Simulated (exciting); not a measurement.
**Core excitons at the Ga K edge of GaS**

How far do the exchange and direct terms reshape the Ga K edge of GaS?

Main program and level: exciting sodium; X-ray absorption, core-level Bethe-Salpeter equation, exchange and statically screened direct term, Tamm-Dancoff, all-electron LAPW+lo LDA.

## (1) Starting point

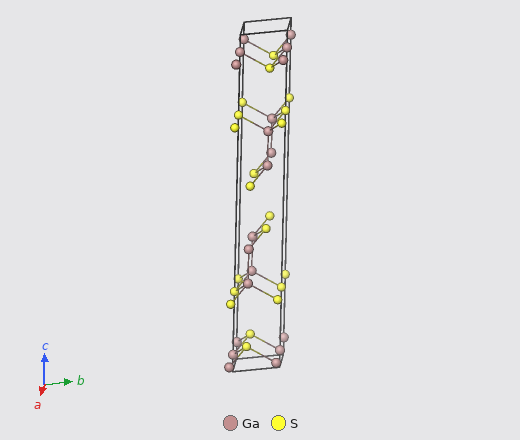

Start, viewed slightly off an axis; gallium pink, sulfur yellow. 2×1×1 cells are drawn. This picture shows the conventional cell, with its axes. Bonds to atoms that aren't drawn are left out. Some periodic images of atoms are drawn too.

Structure file:

```cif
data_structure
_symmetry_space_group_name_H-M 'R-3m:H'
_symmetry_Int_Tables_number 166
_cell_length_a 3.6036
_cell_length_b 3.6036
_cell_length_c 23.9679
_cell_angle_alpha 90.000
_cell_angle_beta 90.000
_cell_angle_gamma 120.000
_cell_volume 269.55
loop_
_atom_site_label
_atom_site_type_symbol
_atom_site_symmetry_multiplicity
_atom_site_Wyckoff_symbol
_atom_site_fract_x
_atom_site_fract_y
_atom_site_fract_z
_atom_site_occupancy
Ga1 Ga 6 c 0.00000 0.00000 0.05082 1
S1 S 6 c 0.66667 0.33333 0.09528 1
```

Differences between curves are given as r.m.s. difference over r.m.s. height.

## (2) The self-consistent potential

The species files are the program's own, with muffin-tin radii set in the input.

input.xml reads:

```
<input>
  <title>GaS</title>
  <structure speciespath="." autormt="false" epslat="1.0e-5">
    <crystal>
      <basevect>3.4049545395 1.9658514199 15.0975993018</basevect>
      <basevect>-3.4049545395 1.9658514199 15.0975993018</basevect>
      <basevect>0.0000000000 -3.9317028399 15.0975993018</basevect>
    </crystal>
    <species speciesfile="Ga.xml" rmt="2.233">
      <atom coord="0.0508241900 0.0508241900 0.0508241900"/>
      <atom coord="0.9491758100 0.9491758100 0.9491758100"/>
    </species>
    <species speciesfile="S.xml" rmt="2.052">
      <atom coord="0.7619481300 0.7619481300 0.7619481300"/>
      <atom coord="0.2380518700 0.2380518700 0.2380518700"/>
    </species>
  </structure>
  <groundstate do="fromscratch" xctype="LDA_PW" ngridk="3 3 3" rgkmax="7" gmaxvr="14" nempty="8" swidth="0.001" maxscl="100" epsengy="1e-5"/>
</input>
```

On the command line:

```sh
$ OMP_NUM_THREADS=1 mpirun -n 4 exciting
```

Numbers of over 12 decimals in the logs are rounded to 6 here.

Log:

```text
EXCITING SODIUM started
********************************************************************************
* Ground-state run starting from atomic densities                              *
********************************************************************************
+ Starting initialization                                                      +
[... lattice and species ...]
 Spin treatment                             :    spin-unpolarised
 Number of Bravais lattice symmetries       :      12
[...]
valence-band maximum at    5      0.3333  0.3333  0.3333
     conduction-band minimum at    5      0.3333  0.3333  0.3333
+ Self-consistent loop stopped                                                 +
 STATE.OUT is written
********************************************************************************
* Groundstate module stopped                                                   *
********************************************************************************
 Total time spent (seconds)                 :        31.16
| EXCITING SODIUM stopped                                                      =
[key lines of the parts left out:]
Total energy                               :     -4678.74963393
Fermi energy                               :         0.14431820
```

Wall time 33 s (4 MPI ranks of Intel Xeon at 2.70GHz, shared host).

The mesh shows a gap of 1.94 eV. Core levels (Dirac, from the valence top):

```csv
atom,level,energy (eV)
Ga,2s1/2,-1254.5
Ga,2p1/2,-1111.3
Ga,2p3/2,-1083.7
Ga,3s1/2,-142.4
Ga,3p1/2,-96.1
Ga,3p3/2,-92.4
S,1s1/2,-2390.2
S,2s1/2,-204.1
S,2p1/2,-150.7
S,2p3/2,-149.4
```

## (3) A richer basis for the empty states

Each species file gets more local orbitals, built from u and its energy derivative at 0.15 Ha and u at 0.9 Ha.

input.xml is that of step 2.

SPECIES.xml, added lines reads:

```
<lo l="L">  <!-- L = 0, 1, 2 -->
  <wf matchingOrder="0" trialEnergy="0.1500" searchE="false"/>
  <wf matchingOrder="1" trialEnergy="0.1500" searchE="false"/>
  <wf matchingOrder="0" trialEnergy="0.9000" searchE="false"/>
</lo>
```

On the command line:

```sh
$ OMP_NUM_THREADS=1 mpirun -n 4 exciting
```

Log:

```text
EXCITING SODIUM started
********************************************************************************
* Ground-state run starting from atomic densities                              *
********************************************************************************
+ Starting initialization                                                      +
[... lattice and species ...]
 Spin treatment                             :    spin-unpolarised
 Number of Bravais lattice symmetries       :      12
[...]
valence-band maximum at    5      0.3333  0.3333  0.3333
     conduction-band minimum at    5      0.3333  0.3333  0.3333
+ Self-consistent loop stopped                                                 +
 STATE.OUT is written
********************************************************************************
* Groundstate module stopped                                                   *
********************************************************************************
 Total time spent (seconds)                 :        33.31
| EXCITING SODIUM stopped                                                      =
[key lines of the parts left out:]
Total energy                               :     -4678.75049159
Fermi energy                               :         0.14470878
```

The job ended after 34 s (4 MPI ranks).

Against the first ground state the total energy moves by -6 meV an atom and the gap by 0.00 eV.

## (4) Screening, kernels and BSE for Ga atom 1

The absorber has 3 S at 2.34 Å and 1 Ga at 2.44 Å (distorted tetrahedral, site symmetry 3m).

input.xml: that of step 3 with these lines changed.

```diff
@@ -17,3 +17,20 @@
   </structure>
-  <groundstate do="fromscratch" xctype="LDA_PW" ngridk="3 3 3" rgkmax="7" gmaxvr="14" nempty="8" swidth="0.001" maxscl="100" epsengy="1e-5"/>
+  <groundstate do="skip" xctype="LDA_PW" ngridk="3 3 3" rgkmax="7" gmaxvr="14" nempty="8" swidth="0.001" maxscl="100" epsengy="1e-5"/>
+  <xs xstype="BSE" ngridk="3 3 3" ngridq="3 3 3" vkloff="0.097 0.273 0.493" rgkmax="7" nempty="35" gqmax="3" lmaxapwwf="5" lmaxemat="2" broad="0.03344" tevout="true">
+    <energywindow intv="374.573 376.190" points="439"/>
+    <screening screentype="full" nempty="60"/>
+    <BSE xas="true" xasspecies="1" xasatom="1" xasedge="K" bsetype="singlet" nstlxas="1 31"/>
+    <qpointset>
+      <qpoint>0 0 0</qpoint>
+    </qpointset>
+    <plan>
+      <doonly task="xsgeneigvec"/>
+      <doonly task="writepmatxs"/>
+      <doonly task="scrgeneigvec"/>
+      <doonly task="scrwritepmat"/>
+      <doonly task="screen"/>
+      <doonly task="scrcoulint"/>
+      <doonly task="exccoulint"/>
+    </plan>
+  </xs>
 </input>
```

input.xml for the last start (plan only) reads:

```
  <plan>
    <doonly task="bse"/>
  </plan>
```

On the command line:

```sh
$ OMP_NUM_THREADS=1 mpirun -n 4 exciting
$ OMP_NUM_THREADS=4 exciting
```

Log:

```text
| EXCITING SODIUM started for task xsgeneigvec ( 301)                          =
One-shot GS runs for BSE calculations
One-shot GS runs for k+qmt/2 grids
Info(xsgeneigvec): Generating eigenvectors for Q-point      1
Info(xsgeneigvec): Generation of eigenvectors finished
| EXCITING SODIUM started for task writepmatxs ( 320)                          =
Info(writepmatxs): Momentum matrix elements finished
| EXCITING SODIUM started for task scrgeneigvec ( 401)                         =
One-shot GS runs for BSE calculations
One-shot GS runs for k+qmt/2 grids
[...]
Info(setup_bse_block): Setting up RR part of hamiltonian
Info(setup_bse_block): Singlet spin state
Info(bse): Diagonalizing RR Hamiltonian (TDA)
Info(bse): Invoking Lapack routine ZHEEVR
      1674 eigen solutions found in the interval:
         i1=       1 i2=    1674
Info(bse): Writing excition energies and oscillator strengths to text file.
Info(makespectrum_dist): Making spectrum using formula for coupling with time reversed AR basis.
Info(makespectrum_dist): Using formalism for vanishing momentum transfer.
Info(writederived): Writing quantities derived from the macroscopic dielectric function.
Info(bselauncher): Spectrum finished for iqmt=  1
Info(bselauncher): All done for BSE type singlet
```

Elapsed: 15 min, on 4 MPI ranks.

Wall time by task: xsgeneigvec 6.7 s, writepmatxs 7.8 s, scrgeneigvec 5.2 s, scrwritepmat 5.2 s, screen 2.6 min, scrcoulint 4.3 min, exccoulint 7.4 min, bse 6 s.

The Ga K spectrum of Ga atom 1 (energy from the Kohn–Sham onset, core level to the lowest empty state found on the meshes used, 10204.66 eV; the ground-state mesh sets it, and the shifted mesh has its lowest transition 0.35 eV above it; Im ε scaled to the maximum of the singlet run; cut below the end of the band set):

```csv
E (eV),isotropic,ε ⊥ c,ε ∥ c
-8.0,0.03,0.03,0.02
-7.0,0.04,0.04,0.03
-6.0,0.05,0.05,0.04
-5.0,0.06,0.07,0.05
-4.0,0.09,0.10,0.07
-3.0,0.15,0.17,0.11
-2.0,0.30,0.35,0.19
-1.0,0.70,0.85,0.39
0.0,0.91,1.01,0.71
1.0,0.96,1.03,0.82
2.0,0.99,1.03,0.89
3.0,0.96,0.89,1.10
4.0,0.80,0.77,0.85
5.0,0.57,0.57,0.57
6.0,0.49,0.46,0.55
7.0,0.49,0.45,0.56
8.0,0.53,0.48,0.61
9.0,0.55,0.49,0.66
10.0,0.55,0.53,0.60
11.0,0.53,0.55,0.50
12.0,0.51,0.52,0.48
13.0,0.48,0.49,0.48
14.0,0.44,0.44,0.43
15.0,0.43,0.44,0.42
16.0,0.40,0.39,0.42
17.0,0.39,0.37,0.43
```

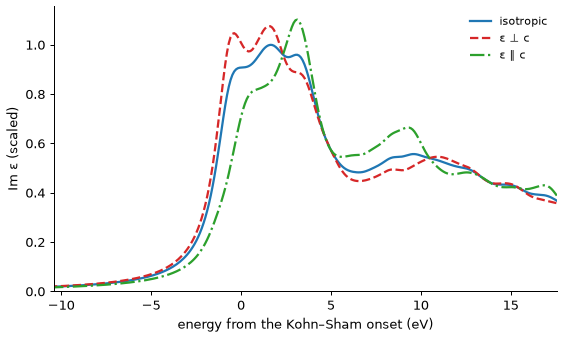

The Ga K edge of Ga atom 1.

Maxima (height): 1.6 eV (1.00) and 9.6 eV (0.56).

The Hamiltonian has 1674 rows. The lowest groups of eigenvalues and the brightest ones, on the scale above (the program counts from the shifted mesh's onset, 0.35 eV higher). Core spinors bring spin-forbidden partners, so dark means forbidden by spin or by symmetry, and the shifted mesh splits states that symmetry would keep together:

```csv
energy (eV),states within 10 meV,relative strength
-1.234,2,0.13
-0.743,2,0.92
-0.627,2,1.00
-0.276,2,0.26
-0.239,2,0.12
-0.168,2,0.11
-0.098,2,0.30
1.309,2,0.32
1.817,2,0.52
1.944,2,0.31
3.471,2,0.29
```

## (5) Independent particles

input.xml: that of step 4 with these lines changed.

```diff
@@ -21,3 +21,3 @@
     <screening screentype="full" nempty="60"/>
-    <BSE xas="true" xasspecies="1" xasatom="1" xasedge="K" bsetype="singlet" nstlxas="1 31"/>
+    <BSE xas="true" xasspecies="1" xasatom="1" xasedge="K" bsetype="IP" nstlxas="1 31"/>
     <qpointset>
@@ -26,9 +26,3 @@
     <plan>
-      <doonly task="xsgeneigvec"/>
-      <doonly task="writepmatxs"/>
-      <doonly task="scrgeneigvec"/>
-      <doonly task="scrwritepmat"/>
-      <doonly task="screen"/>
-      <doonly task="scrcoulint"/>
-      <doonly task="exccoulint"/>
+      <doonly task="bse"/>
     </plan>
```

On the command line:

```sh
$ OMP_NUM_THREADS=4 exciting
```

Log:

```text
| EXCITING SODIUM started for task bse ( 445)                                  =
Info(bselauncher): Init time:    1.008887
Info(bselauncher): Setting up and diagonalizing BSE Hamiltonian.
Info(bselauncher): Using momentum transfer vectors from list :   1 to  1
Info(bselauncher): Distributing qmt-points over   1 processes.
Info(bselauncher): BSE type: IP
Info(bselauncher): Momentum transfer list index: iqmt=  1
Info(bselauncher): Momentum transfer: vqmtl=   0.000   0.000   0.000
Info(bse): Inspecting occupations...
Info(setranges_modxs): Number of non-reduced k-points:       27
[...]
highest unoccupied state:  50
  Opening gap with a scissor of:      0.000/H      0.000/eV
Info(select_transitions): Number of participating transitions:    1674
Info(bse): Selecting transitions...
Info(bse):bsegap (eV): 10205.003171
Info(bse): IP requested, nothing much to do
Info(bse): Writing excition energies and oscillator strengths to text file.
Info(makespectrum_dist): Making spectrum using formula for coupling with time reversed AR basis.
Info(makespectrum_dist): Using formalism for vanishing momentum transfer.
Info(writederived): Writing quantities derived from the macroscopic dielectric function.
Info(bselauncher): Spectrum finished for iqmt=  1
Info(bselauncher): All done for BSE type IP
```

Run time: 3 s. Hardware: 4 threads.

Maxima (height): 4.9 eV (0.92) and 13.8 eV (0.64). Against the singlet run the r.m.s. difference is 48 %. Moving the earlier curve by +2.9 eV leaves 18 %. The highest maximum lies at 4.9 eV (0.92), against 1.6 eV (1.00).

## (6) Exchange alone

input.xml: that of step 5 with these lines changed.

```diff
@@ -21,3 +21,3 @@
     <screening screentype="full" nempty="60"/>
-    <BSE xas="true" xasspecies="1" xasatom="1" xasedge="K" bsetype="IP" nstlxas="1 31"/>
+    <BSE xas="true" xasspecies="1" xasatom="1" xasedge="K" bsetype="RPA" nstlxas="1 31"/>
     <qpointset>
```

On the command line:

```sh
$ OMP_NUM_THREADS=4 exciting
```

Log:

```text
| EXCITING SODIUM started for task bse ( 445)                                  =
Info(bselauncher): Init time:    1.005133
Info(bselauncher): Setting up and diagonalizing BSE Hamiltonian.
Info(bselauncher): Using momentum transfer vectors from list :   1 to  1
Info(bselauncher): Distributing qmt-points over   1 processes.
Info(bselauncher): BSE type: RPA
Info(bselauncher): Momentum transfer list index: iqmt=  1
Info(bselauncher): Momentum transfer: vqmtl=   0.000   0.000   0.000
Info(bse): Inspecting occupations...
Info(setranges_modxs): Number of non-reduced k-points:       27
[...]
Info(setup_bse_block): Setting up RR part of hamiltonian
Info(setup_bse_block): Using RPA approximation
Info(bse): Diagonalizing RR Hamiltonian (TDA)
Info(bse): Invoking Lapack routine ZHEEVR
      1674 eigen solutions found in the interval:
         i1=       1 i2=    1674
Info(bse): Writing excition energies and oscillator strengths to text file.
Info(makespectrum_dist): Making spectrum using formula for coupling with time reversed AR basis.
Info(makespectrum_dist): Using formalism for vanishing momentum transfer.
Info(writederived): Writing quantities derived from the macroscopic dielectric function.
Info(bselauncher): Spectrum finished for iqmt=  1
Info(bselauncher): All done for BSE type RPA
```

The job ended after 9 s (4 threads).

Maxima (height): 4.9 eV (0.92) and 13.8 eV (0.64). The spectrum is that of the independent-particle run within 1 %.

## (7) Direct term alone

input.xml: that of step 6 with these lines changed.

```diff
@@ -21,3 +21,3 @@
     <screening screentype="full" nempty="60"/>
-    <BSE xas="true" xasspecies="1" xasatom="1" xasedge="K" bsetype="RPA" nstlxas="1 31"/>
+    <BSE xas="true" xasspecies="1" xasatom="1" xasedge="K" bsetype="triplet" nstlxas="1 31"/>
     <qpointset>
```

On the command line:

```sh
$ OMP_NUM_THREADS=4 exciting
```

Log:

```text
| EXCITING SODIUM started for task bse ( 445)                                  =
Info(bselauncher): Init time:    0.908461
Info(bselauncher): Setting up and diagonalizing BSE Hamiltonian.
Info(bselauncher): Using momentum transfer vectors from list :   1 to  1
Info(bselauncher): Distributing qmt-points over   1 processes.
Info(bselauncher): BSE type: triplet
Info(bselauncher): Momentum transfer list index: iqmt=  1
Info(bselauncher): Momentum transfer: vqmtl=   0.000   0.000   0.000
Info(bse): Inspecting occupations...
[...]
Info(setup_bse_block): Setting up RR part of hamiltonian
Info(setup_bse_block): Triplet spin state
Info(bse): Diagonalizing RR Hamiltonian (TDA)
Info(bse): Invoking Lapack routine ZHEEVR
      1674 eigen solutions found in the interval:
         i1=       1 i2=    1674
Info(bse): Writing excition energies and oscillator strengths to text file.
Info(makespectrum_dist): Making spectrum using formula for coupling with time reversed AR basis.
Info(makespectrum_dist): Using formalism for vanishing momentum transfer.
Info(writederived): Writing quantities derived from the macroscopic dielectric function.
Info(bselauncher): Spectrum finished for iqmt=  1
Info(bselauncher): All done for BSE type triplet
```

The job ended after 9 s (4 threads).

Maxima (height): 1.6 eV (1.00) and 9.6 eV (0.56). The spectrum is that of the singlet run within 1 %.

## (8) From independent particles to the full kernel

```csv
level,curve passes 0.15 (eV),highest maximum (eV),its height
IP,-0.4,4.9,0.92
RPA,-0.4,4.9,0.92
direct only,-3.0,1.6,1.00
singlet,-3.0,1.6,1.00
```

```csv
E (eV),IP,RPA,direct only,singlet
-8.0,0.02,0.02,0.03,0.03
-7.0,0.02,0.02,0.04,0.04
-6.0,0.02,0.02,0.05,0.05
-5.0,0.03,0.03,0.06,0.06
-4.0,0.04,0.04,0.09,0.09
-3.0,0.05,0.05,0.15,0.15
-2.0,0.07,0.07,0.30,0.30
-1.0,0.10,0.10,0.70,0.70
0.0,0.20,0.20,0.91,0.91
1.0,0.39,0.39,0.96,0.96
2.0,0.55,0.55,0.99,0.99
3.0,0.73,0.73,0.96,0.96
4.0,0.81,0.81,0.80,0.80
5.0,0.92,0.92,0.57,0.57
6.0,0.76,0.76,0.49,0.49
7.0,0.58,0.58,0.49,0.49
8.0,0.53,0.53,0.53,0.53
9.0,0.56,0.56,0.55,0.55
10.0,0.60,0.60,0.55,0.55
11.0,0.62,0.62,0.53,0.53
12.0,0.62,0.62,0.51,0.51
13.0,0.62,0.62,0.48,0.48
14.0,0.64,0.64,0.44,0.44
15.0,0.57,0.57,0.43,0.43
16.0,0.57,0.57,0.40,0.40
17.0,0.56,0.56,0.39,0.39
```

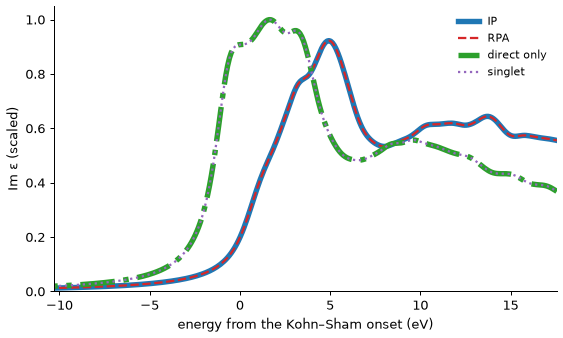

The spectrum at each level.

## (9) Summary of results

| Item | Value |
| --- | --- |
| absorber and edge | Ga K, atom 1 |
| surroundings | 3 S at 2.34 Å and 1 Ga at 2.44 Å (distorted tetrahedral, site symmetry 3m) |
| first bright state | -1.23 eV from the Kohn–Sham onset, on this mesh |
| highest maximum | 1.6 eV |
| cost of the BSE run | 15 min on 4 MPI ranks of Intel Xeon at 2.70GHz, shared host; the last task ran on as many threads |

Is a core exciton bound? Yes on this mesh: the first bright state (over 5 % of the brightest) lies at -1.23 eV from the Kohn–Sham onset and at -1.58 eV from the lowest bare transition of its own mesh. Exchange alone changes the independent-particle spectrum by 0.0 % r.m.s. Leaving exchange out of the full kernel changes the spectrum by 0.0 % r.m.s. A mesh of 27 points doesn't converge binding energies, and fine structure above the first lines is partly noise of the mesh. Exchange and the short-range direct term aren't converged in the kernel cutoff. The zero comes from the unshifted 3×3×3 ground-state mesh; it is exact only where the band minimum lies on that mesh. The Kohn–Sham onset, 10205 eV, is no photon energy (tabulated edge of the element: 10367 eV): the scale needs a rigid shift. No quasiparticle correction widens the gap or stretches the bands. Vibrations and energy-dependent lifetimes are left out. The structure is a Materials Project entry, computed there, and may be a hypothetical form.

[Banner, clock and machine lines of the logs are left out without a mark of their own.]

[Logs are printed without paths, hosts, clocks, repeated set-up lines and the standing remarks that a program may print on its own settings, such as how far it seeks lower states.]

[Hosts, paths, dates, database ids (printed as entryN), source tags and the programs' standing remarks are cut or masked in the printed files.]
